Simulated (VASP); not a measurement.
# Counting the atoms in a cell of TaP

TaP, tetragonal, space group I4₁/amd (No. 141), with a = 3.476 Å and c = 10.254 Å. This is the relaxed structure, by PBEsol in VASP.

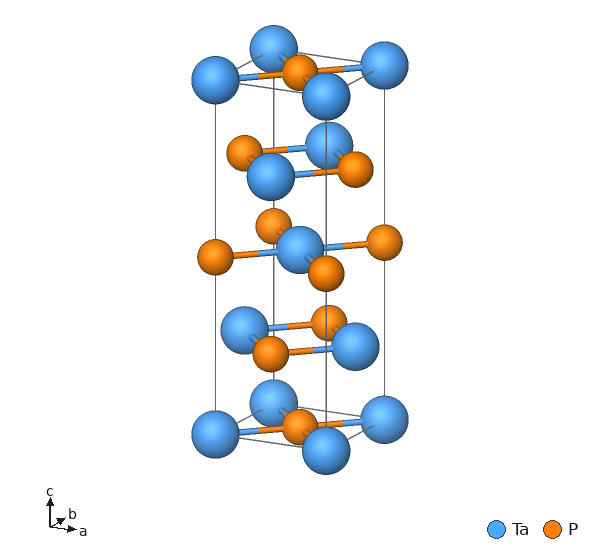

An atom on a face belongs half to this cell, one on an edge a quarter and one at a corner an eighth, since the neighbouring cells share it. That gives:

| element | place | drawn | share of each | atoms |
| --- | --- | --- | --- | --- |
| Ta | at a corner | 8 | 1/8 | 1 |
| Ta | on a face | 4 | 1/2 | 2 |
| Ta | inside | 1 | 1 | 1 |
| P | on an edge | 4 | 1/4 | 1 |
| P | on a face | 6 | 1/2 | 3 |

So the cell holds 4 Ta and 4 P, which is four formula units of TaP.

Its volume is 123.92 Å³ and the atoms in it weigh 847.69 u, so the density is 847.69 × 1.6605 / 123.92 = 11.36 g/cm³.

The run (VASP, cell relaxation, PBEsol, TaP, 4 atoms, k-mesh 20×20×20, cutoff 520 eV) took 19 min on 4 MPI ranks of Intel Xeon 6975P-C (Granite Rapids), shared host.
